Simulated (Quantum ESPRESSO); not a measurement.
# Bands by layer and vacuum level of bilayer TlF, part 7 of 10

Aim: the bands that angle-resolved photoemission would see on bilayer TlF, and the vacuum level.

Quantum ESPRESSO 7.5; DFT, PBE, plane waves, ultrasoft GBRV pseudopotentials, scalar-relativistic (the session's first sound run).

So far. Step 2 (The crystal that the slab is cut from): At this level the gap is 2.05 eV on the k-mesh of the self-consistent run, which can miss the band edges. Step 3 (Relaxation): Moves this large partly reflect the lattice, which isn't this functional's own: the parent crystal stands at 1.2 GPa.

## 10. With spin–orbit coupling

Level of this step: DFT, PBE, plane waves, norm-conserving PseudoDojo pseudopotentials, with spin-orbit coupling (Quantum ESPRESSO).

The bands are solved at chosen points on the fixed potential.

Input file bands.in:

```
&control
  calculation = 'bands'
  prefix = 'pes'
  outdir = './tmp'
  pseudo_dir = './pp'
  verbosity = 'high'
/
&system
  ibrav = 0
  nat = 4
  ntyp = 2
  ecutwfc = 84.0
  ecutrho = 336.0
  occupations = 'smearing'
  nbnd = 56
  smearing = 'fd'
  degauss = 0.00147
  noncolin = .true.
  lspinorb = .true.
/
&electrons
  conv_thr = 2.4e-08
  mixing_beta = 0.3
  electron_maxstep = 120
  mixing_mode = 'local-TF'
  diago_full_acc = .true.
/
ATOMIC_SPECIES
Tl 204.3800 Tl.upf
F 18.9984 F.upf
CELL_PARAMETERS angstrom
 3.803999890 0.000000000 0.000000000
 0.000000000 3.803999890 0.000000000
 0.000000000 0.000000000 18.059999200
ATOMIC_POSITIONS crystal
Tl 0.000000000 0.000000000 0.587230510
F 0.500000000 0.500000000 0.550218970
Tl 0.500000000 0.500000000 0.412769490
F 0.000000000 0.000000000 0.449781030
K_POINTS crystal
61
 0.50000000 0.50000000 0.00000000 1
 0.47500000 0.47500000 0.00000000 1
 0.45000000 0.45000000 0.00000000 1
 0.42500000 0.42500000 0.00000000 1
 0.40000000 0.40000000 0.00000000 1
 0.37500000 0.37500000 0.00000000 1
 ! [... 53 more points ...]
 0.50000000 0.47500000 0.00000000 1
 0.50000000 0.50000000 0.00000000 1
```

Run with:

```
> OMP_NUM_THREADS=1 mpirun -n 4 pw.x -nk 4 -in bands.in > bands.out
```

Log:

```text
[banner, memory and clock lines left out]
Program PWSCF v.7.5 starts

          URL

     Atomic positions and unit cell read from directory:
     ./tmp/pes.save/

     Message from routine setup:
     using ibrav=0 with symmetry is DISCOURAGED, use correct ibrav instead

     G-vector sticks info

     bravais-lattice index     =            0
     lattice parameter (alat)  =       7.1885  a.u.
     unit-cell volume          =    1763.5806 (a.u.)^3
     number of atoms/cell      =            4
     number of atomic types    =            2
     number of electrons       =        40.00
     number of Kohn-Sham states=           56
     kinetic-energy cutoff     =      84.0000  Ry
     charge density cutoff     =     336.0000  Ry
     Exchange-correlation= PBE
                           (   1   4   3   4   0   0   0)
     Non magnetic calculation with spin-orbit

     celldm(1)=   7.188518  celldm(2)=   0.000000  celldm(3)=   0.000000
     celldm(4)=   0.000000  celldm(5)=   0.000000  celldm(6)=   0.000000

     crystal axes: (cart. coord. in units of alat)
               a(1) = (   1.000000   0.000000   0.000000 )
               a(2) = (   0.000000   1.000000   0.000000 )
               a(3) = (   0.000000   0.000000   4.747634 )

     reciprocal axes: (cart. coord. in units 2 pi/alat)
               b(1) = (  1.000000  0.000000  0.000000 )
               b(2) = (  0.000000  1.000000  0.000000 )
               b(3) = (  0.000000  0.000000  0.210631 )

     PseudoPot. # 1 for Tl read from file:
     ./pp/Tl.upf
     Pseudo is Norm-conserving + core correction, Zval = 13.0
     Generated using ONCVPSP code by D. R. Hamann
     Using radial grid of 2130 points, 10 beta functions with:
                l(1) =   0
                l(2) =   0
                l(3) =   1
                l(4) =   1
                l(5) =   1
                l(6) =   1
                l(7) =   2
                l(8) =   2
                l(9) =   2
               l(10) =   2

     PseudoPot. # 2 for F  read from file:
     ./pp/F.upf
     Pseudo is Norm-conserving + core correction, Zval =  7.0
     Generated using ONCVPSP code by D. R. Hamann
     Using radial grid of  832 points,  8 beta functions with:
                l(1) =   0
                l(2) =   0
                l(3) =   1
                l(4) =   1
                l(5) =   1
                l(6) =   1
                l(7) =   2
                l(8) =   2

     atomic species   valence    mass     pseudopotential
     Tl               13.00   204.38000     Tl( 1.00)
     F                 7.00    18.99840     F ( 1.00)

     16 Sym. Ops., with inversion, found ( 8 have fractional translation)

                                    s                        frac. trans.

      isym =  1     identity

 cryst.   s( 1) = (     1          0          0      )
                  (     0          1          0      )
                  (     0          0          1      )

 cart.    s( 1) = (  1.0000000  0.0000000  0.0000000 )
                  (  0.0000000  1.0000000  0.0000000 )
                  (  0.0000000  0.0000000  1.0000000 )

      isym =  2     180 deg rotation - cart. axis [0,0,1]

 cryst.   s( 2) = (    -1          0          0      )
                  (     0         -1          0      )
                  (     0          0          1      )

 cart.    s( 2) = ( -1.0000000  0.0000000  0.0000000 )
                  (  0.0000000 -1.0000000  0.0000000 )
                  (  0.0000000  0.0000000  1.0000000 )

      isym =  3     180 deg rotation - cart. axis [0,1,0]

 cryst.   s( 3) = (    -1          0          0      )    f =(  0.5000000 )
                  (     0          1          0      )       ( -0.5000000 )
                  (     0          0         -1      )       (  0.0000000 )

 cart.    s( 3) = ( -1.0000000  0.0000000  0.0000000 )    f =(  0.5000000 )
                  (  0.0000000  1.0000000  0.0000000 )       ( -0.5000000 )
                  (  0.0000000  0.0000000 -1.0000000 )       (  0.0000000 )

      isym =  4     180 deg rotation - cart. axis [1,0,0]

 cryst.   s( 4) = (     1          0          0      )    f =( -0.5000000 )
                  (     0         -1          0      )       (  0.5000000 )
                  (     0          0         -1      )       (  0.0000000 )

 cart.    s( 4) = (  1.0000000  0.0000000  0.0000000 )    f =( -0.5000000 )
                  (  0.0000000 -1.0000000  0.0000000 )       (  0.5000000 )
                  (  0.0000000  0.0000000 -1.0000000 )       (  0.0000000 )

      isym =  5     180 deg rotation - cart. axis [1,1,0]

 cryst.   s( 5) = (     0          1          0      )    f =( -0.5000000 )
                  (     1          0          0      )       ( -0.5000000 )
                  (     0          0         -1      )       (  0.0000000 )

 cart.    s( 5) = (  0.0000000  1.0000000  0.0000000 )    f =( -0.5000000 )
                  (  1.0000000  0.0000000  0.0000000 )       ( -0.5000000 )
                  (  0.0000000  0.0000000 -1.0000000 )       (  0.0000000 )

      isym =  6     180 deg rotation - cart. axis [1,-1,0]

 cryst.   s( 6) = (     0         -1          0      )    f =(  0.5000000 )
                  (    -1          0          0      )       (  0.5000000 )
                  (     0          0         -1      )       (  0.0000000 )

 cart.    s( 6) = (  0.0000000 -1.0000000  0.0000000 )    f =(  0.5000000 )
                  ( -1.0000000  0.0000000  0.0000000 )       (  0.5000000 )
                  (  0.0000000  0.0000000 -1.0000000 )       (  0.0000000 )

      isym =  7      90 deg rotation - cart. axis [0,0,-1]

 cryst.   s( 7) = (     0         -1          0      )
                  (     1          0          0      )
                  (     0          0          1      )

 cart.    s( 7) = (  0.0000000  1.0000000  0.0000000 )
                  ( -1.0000000  0.0000000  0.0000000 )
                  (  0.0000000  0.0000000  1.0000000 )

      isym =  8      90 deg rotation - cart. axis [0,0,1]

 cryst.   s( 8) = (     0          1          0      )
                  (    -1          0          0      )
                  (     0          0          1      )

 cart.    s( 8) = (  0.0000000 -1.0000000  0.0000000 )
                  (  1.0000000  0.0000000  0.0000000 )
                  (  0.0000000  0.0000000  1.0000000 )

      isym =  9     inversion

 cryst.   s( 9) = (    -1          0          0      )    f =(  0.5000000 )
[...]
cart.    s( 9) = ( -1.0000000  0.0000000  0.0000000 )    f =(  0.5000000 )
[...]
isym = 10     inv. 180 deg rotation - cart. axis [0,0,1]

 cryst.   s(10) = (     1          0          0      )    f =( -0.5000000 )
[...]
1        Tl     tau(   1) = (  0.0000000  0.0000000  0.5872305  )
         2        F      tau(   2) = (  0.5000000  0.5000000  0.5502190  )
         3        Tl     tau(   3) = (  0.5000000  0.5000000  0.4127695  )
         4        F      tau(   4) = (  0.0000000  0.0000000  0.4497810  )

     number of k points=    61  Fermi-Dirac smearing, width (Ry)=  0.0015
                       cart. coord. in units 2pi/alat
        k(    1) = (   0.5000000   0.5000000   0.0000000), wk =   0.0163934
        k(    2) = (   0.4750000   0.4750000   0.0000000), wk =   0.0163934
        k(    3) = (   0.4500000   0.4500000   0.0000000), wk =   0.0163934
        k(    4) = (   0.4250000   0.4250000   0.0000000), wk =   0.0163934
        k(    5) = (   0.4000000   0.4000000   0.0000000), wk =   0.0163934
        k(    6) = (   0.3750000   0.3750000   0.0000000), wk =   0.0163934
        k(    7) = (   0.3500000   0.3500000   0.0000000), wk =   0.0163934
        k(    8) = (   0.3250000   0.3250000   0.0000000), wk =   0.0163934
        k(    9) = (   0.3000000   0.3000000   0.0000000), wk =   0.0163934
        k(   10) = (   0.2750000   0.2750000   0.0000000), wk =   0.0163934
        k(   11) = (   0.2500000   0.2500000   0.0000000), wk =   0.0163934
        k(   12) = (   0.2250000   0.2250000   0.0000000), wk =   0.0163934
        k(   13) = (   0.2000000   0.2000000   0.0000000), wk =   0.0163934
        k(   14) = (   0.1750000   0.1750000   0.0000000), wk =   0.0163934
        k(   15) = (   0.1500000   0.1500000   0.0000000), wk =   0.0163934
        k(   16) = (   0.1250000   0.1250000   0.0000000), wk =   0.0163934
[...]
cryst. coord.
[...]
k(   54) = (   0.5000000   0.3250000   0.0000000), wk =   0.0163934
        k(   55) = (   0.5000000   0.3500000   0.0000000), wk =   0.0163934
        k(   56) = (   0.5000000   0.3750000   0.0000000), wk =   0.0163934
        k(   57) = (   0.5000000   0.4000000   0.0000000), wk =   0.0163934
        k(   58) = (   0.5000000   0.4250000   0.0000000), wk =   0.0163934
        k(   59) = (   0.5000000   0.4500000   0.0000000), wk =   0.0163934
        k(   60) = (   0.5000000   0.4750000   0.0000000), wk =   0.0163934
        k(   61) = (   0.5000000   0.5000000   0.0000000), wk =   0.0163934

     Dense  grid:   183191 G-vectors     FFT dimensions: (  48,  48, 200)

     Dynamical RAM for                 wfc:      39.18 MB

     Dynamical RAM for     wfc (w. buffer):      39.18 MB

     Dynamical RAM for           str. fact:       5.59 MB

     Dynamical RAM for           local pot:       0.00 MB

     Dynamical RAM for          nlocal pot:      40.58 MB

     Dynamical RAM for                qrad:       7.71 MB

     Dynamical RAM for          rho,v,vnew:      75.73 MB

     Dynamical RAM for           G-vectors:      11.88 MB

     Dynamical RAM for          h,s,v(r/c):       0.57 MB

     Dynamical RAM for          <psi|beta>:       0.20 MB

     Dynamical RAM for                 psi:      78.37 MB

     Dynamical RAM for                hpsi:      78.37 MB

     Dynamical RAM for      wfcinit/wfcrot:      58.85 MB

     The potential is recalculated from file :
     ./tmp/pes.save/charge-density

     Starting wfcs are   52 randomized atomic wfcs +    4 random wfcs

     Band Structure Calculation
     Davidson diagonalization with overlap

     Computing kpt #:     1  of    16 on this pool

     Computing kpt #:     2  of    16 on this pool

     Computing kpt #:     3  of    16 on this pool

     Computing kpt #:     4  of    16 on this pool

     Computing kpt #:     5  of    16 on this pool

     Computing kpt #:     6  of    16 on this pool

     Computing kpt #:     7  of    16 on this pool

     Computing kpt #:     8  of    16 on this pool

     Computing kpt #:     9  of    16 on this pool

     Computing kpt #:    10  of    16 on this pool

     Computing kpt #:    11  of    16 on this pool

     Computing kpt #:    12  of    16 on this pool

     Computing kpt #:    13  of    16 on this pool

     Computing kpt #:    14  of    16 on this pool

     Computing kpt #:    15  of    16 on this pool

     Computing kpt #:    16  of    16 on this pool

     ethr =  6.00E-11,  avg # of iterations = 47.4

     End of band structure calculation

          k = 0.5000 0.5000 0.0000 ( 22724 PWs)   bands (ev):

   -22.4515 -22.4515 -22.4515 -22.4515 -12.1353 -12.1353 -12.1353 -12.1353
   -12.0475 -12.0475 -12.0475 -12.0475 -10.0210 -10.0210 -10.0210 -10.0210
    -9.8748  -9.8748  -9.8748  -9.8748  -9.8222  -9.8222  -9.8222  -9.8222
    -5.0002  -5.0002  -5.0002  -5.0002  -4.8211  -4.8211  -4.8211  -4.8211
    -4.2066  -4.2066  -4.2066  -4.2066  -2.7385  -2.7385  -2.7385  -2.7385
     2.5390   2.5390   2.5390   2.5390   3.5219   3.5219   3.5219   3.5219
     4.9923   4.9923   4.9923   4.9923   7.4411   7.4411   7.4411   7.4411

          k = 0.4750 0.4750 0.0000 ( 22776 PWs)   bands (ev):

   -22.4522 -22.4522 -22.4511 -22.4511 -12.1359 -12.1359 -12.1348 -12.1348
   -12.0491 -12.0491 -12.0474 -12.0474 -10.0262 -10.0262 -10.0152 -10.0152
    -9.8762  -9.8762  -9.8744  -9.8744  -9.8268  -9.8268  -9.8211  -9.8211
    -5.0922  -5.0922  -4.9891  -4.9891  -4.8836  -4.8836  -4.7337  -4.7337
    -4.2063  -4.2063  -4.1545  -4.1545  -2.7392  -2.7392  -2.7207  -2.7207
     2.5008   2.5008   2.5726   2.5726   3.5117   3.5117   3.5266   3.5266
     4.9271   4.9271   5.0465   5.0465   7.3141   7.3141   7.4279   7.4279

          k = 0.4500 0.4500 0.0000 ( 22822 PWs)   bands (ev):

   -22.4542 -22.4542 -22.4498 -22.4498 -12.1367 -12.1367 -12.1343 -12.1343
   -12.0519 -12.0519 -12.0488 -12.0488 -10.0304 -10.0304 -10.0090 -10.0090
[...]
k = 0.4250 0.4250 0.0000 ( 22852 PWs)   bands (ev):

[...]
k = 0.4000 0.4000 0.0000 ( 22871 PWs)   bands (ev):

[...]
k = 0.3750 0.3750 0.0000 ( 22899 PWs)   bands (ev):

[...]
k = 0.3500 0.3500 0.0000 ( 22899 PWs)   bands (ev):

[...]
k = 0.3250 0.3250 0.0000 ( 22913 PWs)   bands (ev):

[...]
k = 0.3000 0.3000 0.0000 ( 22913 PWs)   bands (ev):

[...]
k = 0.2750 0.2750 0.0000 ( 22933 PWs)   bands (ev):

[...]
k = 0.2500 0.2500 0.0000 ( 22923 PWs)   bands (ev):

[...]
k = 0.2250 0.2250 0.0000 ( 22959 PWs)   bands (ev):

[...]
k = 0.2000 0.2000 0.0000 ( 22971 PWs)   bands (ev):

[...]
k = 0.1750 0.1750 0.0000 ( 22979 PWs)   bands (ev):

[...]
k = 0.1500 0.1500 0.0000 ( 22985 PWs)   bands (ev):

[...]
k = 0.1250 0.1250 0.0000 ( 22979 PWs)   bands (ev):

[...]
k = 0.5000 0.3250 0.0000 ( 22878 PWs)   bands (ev):

[...]
k = 0.5000 0.3500 0.0000 ( 22872 PWs)   bands (ev):

[...]
k = 0.5000 0.3750 0.0000 ( 22840 PWs)   bands (ev):

[...]
k = 0.5000 0.4000 0.0000 ( 22830 PWs)   bands (ev):

[...]
k = 0.5000 0.4250 0.0000 ( 22822 PWs)   bands (ev):

[...]
k = 0.5000 0.4500 0.0000 ( 22792 PWs)   bands (ev):

[...]
4.9018   4.9018   5.0621   5.0621   7.3060   7.3060   7.3098   7.3098

          k = 0.5000 0.4750 0.0000 ( 22760 PWs)   bands (ev):

   -22.4516 -22.4516 -22.4515 -22.4515 -12.1357 -12.1357 -12.1349 -12.1349
   -12.0485 -12.0485 -12.0472 -12.0472 -10.0248 -10.0248 -10.0169 -10.0169
    -9.8756  -9.8756  -9.8745  -9.8745  -9.8251  -9.8251  -9.8210  -9.8210
    -5.0461  -5.0461  -5.0112  -5.0112  -4.8193  -4.8193  -4.7960  -4.7960
    -4.2011  -4.2011  -4.1837  -4.1837  -2.7383  -2.7383  -2.7301  -2.7301
     2.5130   2.5130   2.5624   2.5624   3.5187   3.5187   3.5222   3.5222
     4.9496   4.9496   5.0298   5.0298   7.3968   7.3968   7.4032   7.4032

          k = 0.5000 0.5000 0.0000 ( 22724 PWs)   bands (ev):

[... further rows ...]
```

Elapsed: 6 min, on 4 MPI ranks of Intel Xeon 6975P-C (Granite Rapids), shared host; 24 min of CPU time.

Numbers from this step:

* gap on the path: 3.462 eV
* least direct gap on the path: 3.465 eV
* valence top on path: 0.009 eV

Electronic bands along the path, in eV, zero at the valence-band maximum; v1 is the highest filled band, c1 the lowest empty one:

| point | v4 | v3 | v2 | v1 |
| --- | --- | --- | --- | --- |
| M | -0.55 | -0.55 | -0.55 | -0.55 |
| Γ | -1.63 | -1.63 | -0.45 | -0.45 |
| X | 0.00 | 0.00 | 0.00 | 0.00 |
| M | -0.55 | -0.55 | -0.55 | -0.55 |

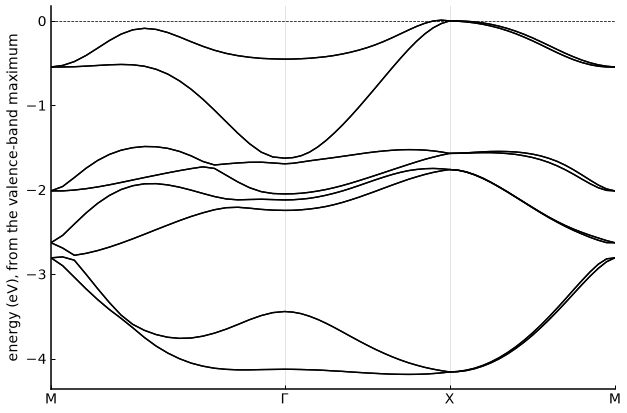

Electronic bands along the path.

(Continued in part 8 of 10.)

[Logs are printed without paths, hosts, clocks, repeated set-up lines and the standing remarks that a program may print on its own settings, such as how far it seeks lower states.]

[Hosts, paths, dates, database ids (printed as entryN), source tags and the programs' standing remarks are cut or masked in the printed files.]

[Maps of the electrostatic potential energy from the unnamed code leave out the sawtooth potential of an applied field or a dipole correction, so their vacuum need not be flat; work functions include it.]
